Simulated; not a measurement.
# How the lattice of SnAs takes up heat

SnAs (space group Fm3̄m, No. 225), with a = 5.668 Å. The phonons behind the curve were computed with LDA from force constants that density-functional perturbation theory gave on 4 × 4 × 4 wavevectors, at the computed lattice constants.

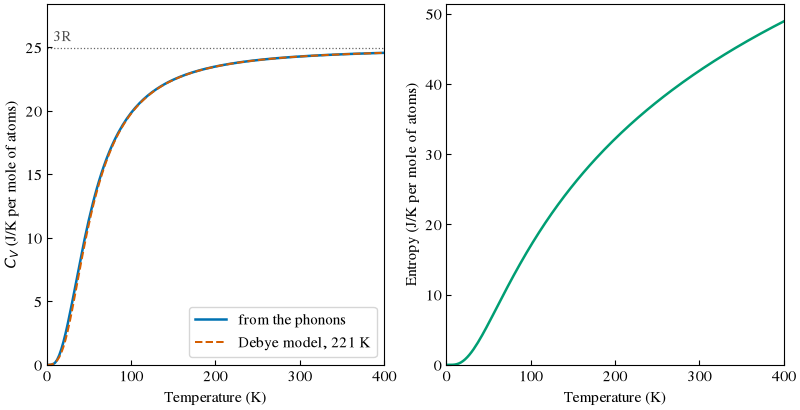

At 300 K the heat capacity is 24.3 J/K per mole of atoms, 97 % of the classical 3R = 24.9. It passes half of the classical value at 54 K. The highest phonon frequency is 168 cm⁻¹, which corresponds to 242 K: far below that temperature the stiffest modes are hardly excited. The dashed line is a Debye model with 221 K, taken from the second moment of the spectrum. It departs most near 30 K, where it is 0.6 J/K lower than the sum over the computed modes. The vibrational entropy at 300 K is 41.9 J/K per mole of atoms. The calculation is harmonic and at constant volume, so a measured heat capacity at constant pressure lies somewhat higher at high temperature.

Cost of the run (DFPT phonons, LDA, SnAs, 2 atoms, k-mesh 12×12×12, cutoff 420 eV, q-mesh 4×4×4): 5 min of wall time on 4 threads of Arm Neoverse V2, shared host.
